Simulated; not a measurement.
# Light absorbed by a sheet of MgBr₂

A sheet of MgBr₂, a = 3.881 Å in the plane. Its cell was built from a single layer of MgI₂, with all I replaced by Br. The program computed the response with PBEsol, for independent particles, on a mesh of 15 × 15 × 1 k-points, with Gaussian lines of 0.25 eV full width. The curve is for a free sheet in a vacuum, with light falling on it at a right angle.

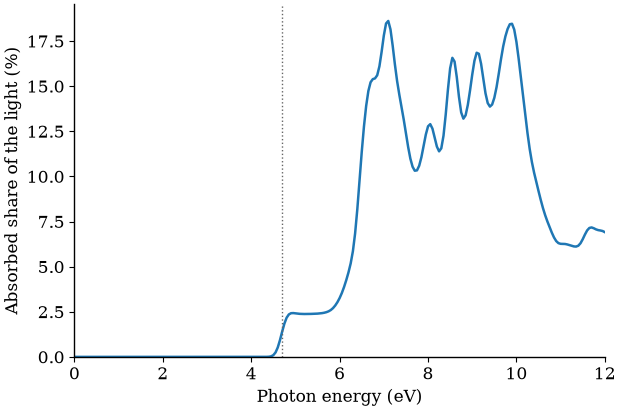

The dotted line marks the smallest vertical gap on the mesh, 4.69 eV. In the range drawn absorption is strongest at 7.1 eV, where the sheet takes up 18.6 % of the light.

The attraction between electron and hole, which binds excitons especially strongly in sheets, is left out. Local fields are left out too. PBEsol as a rule gives too small a gap, which the missing attraction, strong in sheets, offsets in part. Whether the sheet is stable in this form isn't tested.

Measured cost: 8.3 s on 4 threads of Intel Xeon Platinum 8559C (Emerald Rapids), shared host (SCF and optical response, PBEsol, MgBr2, 3 atoms, k-mesh 8×8×1, cutoff 420 eV, dense mesh 15×15×1).
